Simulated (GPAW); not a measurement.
**MgTe: what the settings do to the optical spectrum**

Aim: to see which settings the spectrum of MgTe depends on, and what each costs.

Main program and level: GPAW 26.7.0; DFT, PBE, plane-wave PAW (GPAW data sets), scalar-relativistic, RPA, optical limit.

**1. Starting point**

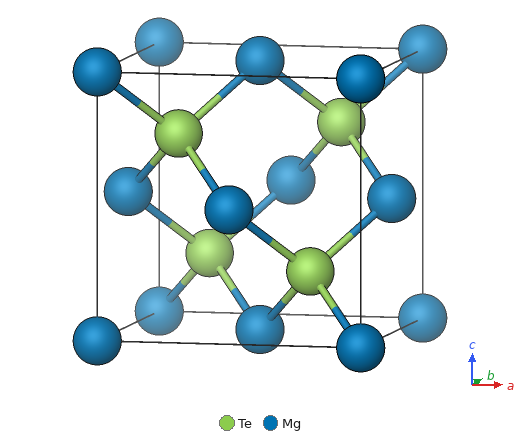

Start, viewed slightly off an axis; tellurium green, magnesium blue. This picture shows the conventional cell, with its axes. Bonds to atoms that aren't drawn are left out. Some periodic images of atoms are drawn too.

**2. Ground state**

The self-consistent density comes first; it also tells whether there is a gap, which decides the occupations and the need for a Drude term.

This step: DFT, PBE, plane-wave PAW (GPAW data sets), scalar-relativistic, ground state (GPAW 26.7.0).

Contents of gs.py:

```python
from ase import Atoms
from ase.dft.bandgap import bandgap
from gpaw import GPAW, PW, FermiDirac

atoms = Atoms(['Te', 'Mg'],
              cell=[[0.000000000000, 3.231998823900, 3.231998823900],
                    [3.231998823900, 0.000000000000, 3.231998823900],
                    [3.231998823900, 3.231998823900, 0.000000000000]],
              scaled_positions=[[0.250000000000, 0.250000000000, 0.250000000000],
                                [0.000000000000, 0.000000000000, 0.000000000000]],
              pbc=[True, True, True])
atoms.calc = GPAW(mode=PW(500), xc='PBE', kpts={'size': (6, 6, 6), 'gamma': True},
                  occupations=FermiDirac(0.05), maxiter=150, txt='gs.txt')
print('energy (eV)', atoms.get_potential_energy())
print('Fermi level (eV)', atoms.calc.get_fermi_level())
print('valence electrons', atoms.calc.get_number_of_electrons())
print('gap (eV)', bandgap(atoms.calc, output=None)[0])
print('direct gap (eV)', bandgap(atoms.calc, direct=True, output=None)[0])
atoms.calc.write('gs.gpw')
```

The run is started by

```bash
$ OMP_NUM_THREADS=1 python gs.py
```

Numbers of over 12 decimals in the logs are rounded to 6 here.

The program printed:

```text
__  _  _
 | _ |_)|_||  |
 |__||  | ||/\| - 26.7.0

Versions:
  Python: 3.12.14
  ASE:    3.29.0
  Numpy:  2.5.5
  Scipy:  1.18.1
  Libxc:  7.0.0

Input parameters:
  mode=PW(ecut=500.0),
  kpts=MonkhorstPack(size=(6, 6, 6), gamma=True),
  maxiter=150,
  occupations=Occupations(name='fermi-dirac', width=0.05, fixmagmom=False),
  xc=XC(name='PBE')

Diagonalizing LCAO Hamiltonian
Converting LCAO to pw mode

            Te
[...]
|          1 |       -39.906 |     2.000 |
|          2 |       -39.906 |     2.000 |
[...]
|         10 |         7.540 |     0.000 |
|         11 |         7.540 |     0.000 |

Gap: 2.432 eV
Transition (v -> c):
  (s=0, k=0, n=7, [0.00, 0.00, 0.00]) -> (s=0, k=0, n=8, [0.00, 0.00, 0.00])
No difference between direct/indirect transitions

--- standard output ---
energy (eV) -6.573533
Fermi level (eV) 3.045034
valence electrons 16.0
gap (eV) 2.431784
direct gap (eV) 2.431784
[key lines of the parts left out:]
Converged in 9 steps
Free energy:      -6.573533
dipole moment: (-13.662846, -13.662846, -13.662846)  # |e|*Ang
```

Elapsed: 5.6 s, on 1 thread of Arm Neoverse V2, shared host; peak memory 0.14 GiB.

This step gave:

* energy: -6.574 eV
* Fermi energy: 3.045 eV
* gap on the k-mesh: 2.432 eV
* direct gap on the mesh: 2.432 eV
* electrons: 16

There is a gap, 2.43 eV on this mesh (points off the mesh can give less), so no carriers' term is needed.

**3. Bands for the response**

The response needs many more empty bands than the density does.

This step: DFT, PBE, plane-wave PAW (GPAW data sets), scalar-relativistic, bands at fixed density (GPAW 26.7.0).

Contents of nscf.py:

```python
from ase.dft.bandgap import bandgap
from gpaw import GPAW, FermiDirac

calc = GPAW('gs.gpw').fixed_density(kpts={'size': (9, 9, 9), 'gamma': True}, nbands=47, convergence={'bands': 41},
                                    occupations=FermiDirac(0.001), txt='nscf.txt')
print('gap (eV)', bandgap(calc, output=None)[0])
print('direct gap (eV)', bandgap(calc, direct=True, output=None)[0])
print('top band over the Fermi level (eV)', min(calc.get_eigenvalues(kpt=k)[40] for k in range(len(calc.get_ibz_k_points()))) - calc.get_fermi_level())
calc.write('full.gpw', mode='all')
```

The run is started by

```bash
$ OMP_NUM_THREADS=1 python nscf.py
```

The program printed:

```text
Diagonalizing LCAO Hamiltonian
Converting LCAO to pw mode
convergence criteria:
- Maximum integral of absolute [eigenst]ate change: 4e-08 eV^2 / valence electron
maximum number of iterations: 150

SCF iterations
|iter     |      energy | eigst |  dens |
|iter:   1||             | +3.80 |       |
|iter:   2||             | +2.49 |       |
|iter:   3||             | +1.64 |       |
[...]
|iter:  14||             | -6.67 |       |
|iter:  15||             | -7.18 |       |
|iter:  16||             | -7.64c|       |
SCF steps: 16
  __  _  _
 | _ |_)|_||  |
 |__||  | ||/\| - 26.7.0

Versions:
  Python: 3.12.14
  ASE:    3.29.0
  Numpy:  2.5.5
  Scipy:  1.18.1
  Libxc:  7.0.0

Input parameters:
  mode=PW(ecut=500.0),
  convergence={'bands': 41},
  gpts=array([24, 24, 24]),
  kpts=MonkhorstPack(size=(9, 9, 9), gamma=True),
  maxiter=150,
  nbands=47,
  occupations=Occupations(name='fermi-dirac', width=0.001, fixmagmom=False),
  parallel={},
  xc=XC(name='PBE')

--- standard output ---
gap (eV) 2.431784
direct gap (eV) 2.431784
top band over the Fermi level (eV) 29.291982
```

Wall time 60 s (1 thread); peak memory 0.2 GiB.

**4. Dielectric function, RPA**

Local fields let the induced charge screen the field inside the cell, which as a rule lowers ε, most along directions where the density is uneven.

This step: DFT, PBE, plane-wave PAW (GPAW data sets), scalar-relativistic, RPA, optical limit (GPAW 26.7.0).

Contents of df.py:

```python
from gpaw.response.df import DielectricFunction

df = DielectricFunction('full.gpw', frequencies={'type': 'nonlinear', 'domega0': 0.03, 'omega2': 8},
                        ecut=60,
                        eta=0.1,
                        nbands=41,
                        txt='df.txt')
for direction in ['x']:
    df.get_dielectric_function(xc='RPA', direction=direction, filename=f'df_{direction}.csv')
```

The run is started by

```bash
$ OMP_NUM_THREADS=1 python df.py
```

The program printed:

```text
Using integrator: PointIntegrator
NonLinearFrequencyDescriptor(from 0.000 to 109.149 eV, 548 points)
Nonperiodic BCs:  [False False False]
Using integrator: PointIntegrator
NonLinearFrequencyDescriptor(from 0.000 to 109.149 eV, 548 points)
Nonperiodic BCs:  [False False False]

Calculating chi0 body with:
    Ground state adapter containing:
    Number of spins: 1
    Number of kpoints: 729
    Number of irreducible kpoints: 35
    Number of completely occupied states: 8
    Number of partially occupied states: 8

    Linear response parametrization:
    q_c: [0.0, 0.0, 0.0]
[...]
Calculating chi0 optical extensions with:
    Ground state adapter containing:
    Number of spins: 1
    Number of kpoints: 729
    Number of irreducible kpoints: 35
    Number of completely occupied states: 8
    Number of partially occupied states: 8

    Linear response parametrization:
    Number of frequency points: 548
    Planewave cutoff: 60.0
    Number of bands: 41
    Number of planewaves: 65
    Broadening (eta): 0.1
Integrating chi0 head and wings.

Symmetries of q_c:
    Direct symmetries (Uq -> q): 24
    Indirect symmetries (TUq -> q): 24
In total 48 allowed symmetries.

35 groups of equivalent kpoints. 95.198903% reduction.

Integral kind: spectral function wings
```

Run time: 7.3 s. Hardware: 1 thread; peak memory 0.31 GiB.

Numbers from this step:

* electronic dielectric constant ε∞, mean over x, y and z (by symmetry where fewer were run): 4.936
* main peak of Im epsilon, first axis: 4.689 eV
* centre of weight of the strongest loss peak in the window: 12.89 eV

The Im ε, E ∥ x has structure finer than the step of the table below, so its rows give means over 2 eV, whole bins alone (the curve runs from 0 to 21.9 eV). Peaks (eV: height): 3.7: 5.06, 4.7: 11.1, 6.7: 5.69.

Values under the direct gap are tails of Lorentzian lines. Table of Im ε, E ∥ x by photon energy; means over each step:

| photon energy (eV) | Im ε, E ∥ x |
| --- | --- |
| 2 | 0.291 |
| 4 | 5.75 |
| 6 | 5.70 |
| 8 | 2.78 |
| 10 | 1.20 |
| 12 | 0.501 |
| 14 | 0.374 |
| 16 | 0.333 |
| 18 | 0.264 |
| 20 | 0.252 |

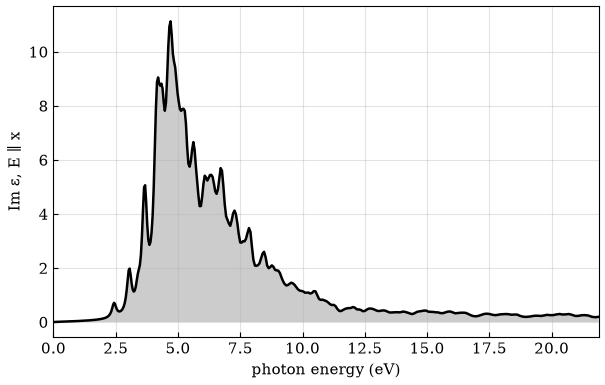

Im ε, E ∥ x, plotted against photon energy.

**5. ALDA kernel**

ALDA on top of RPA lets exchange and correlation respond too.

This step: DFT, PBE, plane-wave PAW (GPAW data sets), scalar-relativistic, linear-response TDDFT with the ALDA kernel, optical limit (GPAW 26.7.0).

Edit df.py of step 4 so:

```diff
@@ -8,2 +8,2 @@
 for direction in ['x']:
-    df.get_dielectric_function(xc='RPA', direction=direction, filename=f'df_{direction}.csv')
+    df.get_dielectric_function(xc='ALDA', direction=direction, filename=f'df_{direction}.csv')
```

The run is started by

```bash
$ OMP_NUM_THREADS=1 python df.py
```

The program printed:

```text
Using integrator: PointIntegrator
NonLinearFrequencyDescriptor(from 0.000 to 109.149 eV, 548 points)
Nonperiodic BCs:  [False False False]
Using integrator: PointIntegrator
NonLinearFrequencyDescriptor(from 0.000 to 109.149 eV, 548 points)
Nonperiodic BCs:  [False False False]

Calculating chi0 body with:
    Ground state adapter containing:
    Number of spins: 1
    Number of kpoints: 729
    Number of irreducible kpoints: 35
    Number of completely occupied states: 8
    Number of partially occupied states: 8

    Linear response parametrization:
    q_c: [0.0, 0.0, 0.0]
[...]
Calculating chi0 optical extensions with:
    Ground state adapter containing:
    Number of spins: 1
    Number of kpoints: 729
    Number of irreducible kpoints: 35
    Number of completely occupied states: 8
    Number of partially occupied states: 8

    Linear response parametrization:
    Number of frequency points: 548
    Planewave cutoff: 60.0
    Number of bands: 41
    Number of planewaves: 65
    Broadening (eta): 0.1
Integrating chi0 head and wings.

Symmetries of q_c:
    Direct symmetries (Uq -> q): 24
    Indirect symmetries (TUq -> q): 24
In total 48 allowed symmetries.

35 groups of equivalent kpoints. 95.198903% reduction.

Integral kind: spectral function wings
```

Elapsed: 9 s, on 1 thread; peak memory 0.77 GiB.

This step gave:

* electronic dielectric constant ε∞, mean over x, y and z (by symmetry where fewer were run): 5.346
* main peak of Im epsilon, first axis: 4.659 eV
* centre of weight of the strongest loss peak in the window: 13.11 eV

The Im ε has structure finer than the step of the table below, so its rows give means over 1 eV, whole bins alone (the curve runs from 0 to 21.9 eV). Peaks (eV: height): base run 3.7: 5.06, 4.7: 11.1, 6.7: 5.69; ALDA kernel 3.6: 6.23, 4.2: 11.5, 4.7: 12.9.

The runs together. Im ε against photon energy; means over each step:

| photon energy (eV) | base run | ALDA kernel |
| --- | --- | --- |
| 1 | 0.0381 | 0.0443 |
| 2 | 0.222 | 0.255 |
| 3 | 1.14 | 1.39 |
| 4 | 5.85 | 7.37 |
| 5 | 8.48 | 9.26 |
| 6 | 5.34 | 5.64 |
| 7 | 4.27 | 4.34 |
| 8 | 2.69 | 2.63 |
| 9 | 1.80 | 1.70 |
| 10 | 1.19 | 1.10 |
| 11 | 0.731 | 0.644 |
| 12 | 0.475 | 0.454 |
| 13 | 0.435 | 0.416 |
| 14 | 0.349 | 0.346 |
| 15 | 0.381 | 0.380 |
| 16 | 0.348 | 0.321 |
| 17 | 0.269 | 0.254 |
| 18 | 0.277 | 0.254 |
| 19 | 0.223 | 0.206 |
| 20 | 0.262 | 0.244 |
| 21 | 0.254 | 0.200 |

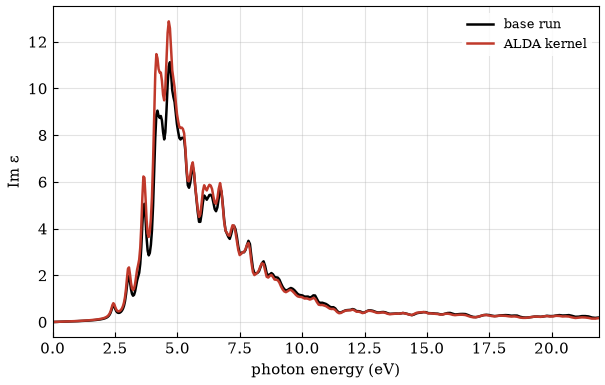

Im ε against photon energy.

ε∞ goes from 4.94 to 5.35, the main peak goes from 4.69 to 4.66 eV and the centre of weight of the strongest loss peak goes from 12.9 to 13.1 eV, at about the same cost with the bands' step included (this step alone took 9 s, against 7.3 s).

**6. What came out**

| Quantity | Value |
| --- | --- |
| electronic dielectric constant ε∞, mean over x, y and z (by symmetry where fewer were run) (RPA) | 4.94 |
| main peak of Im epsilon, first axis | 4.69 eV |
| centre of weight of the strongest loss peak in the window, first axis | 12.9 eV |

**Reading.** ε∞ moves in “ALDA kernel” (+8 %). On the mesh the gap is 2.43 eV and the least direct gap 2.43 eV. In the base spectrum excitons and phonon-assisted transitions are missing; PBE gaps are as a rule too small, which pulls the onset down and ε∞ up. Spin-orbit coupling is left out although heavy atoms are present. The sum runs over mesh points, so small or evenly spaced maxima can still be ripples of the mesh. Besides steps told in other documents, this task had 1 run with a known fault of program or setting; those not told in a step above aren't shown.

[Machine, clock and banner lines and Python warnings are left out of the logs.]

[Logs are printed without paths, hosts, clocks, repeated set-up lines and the standing remarks that a program may print on its own settings, such as how far it seeks lower states.]

[Hosts, paths, dates, database ids (printed as entryN), source tags and the programs' standing remarks are cut or masked in the printed files.]
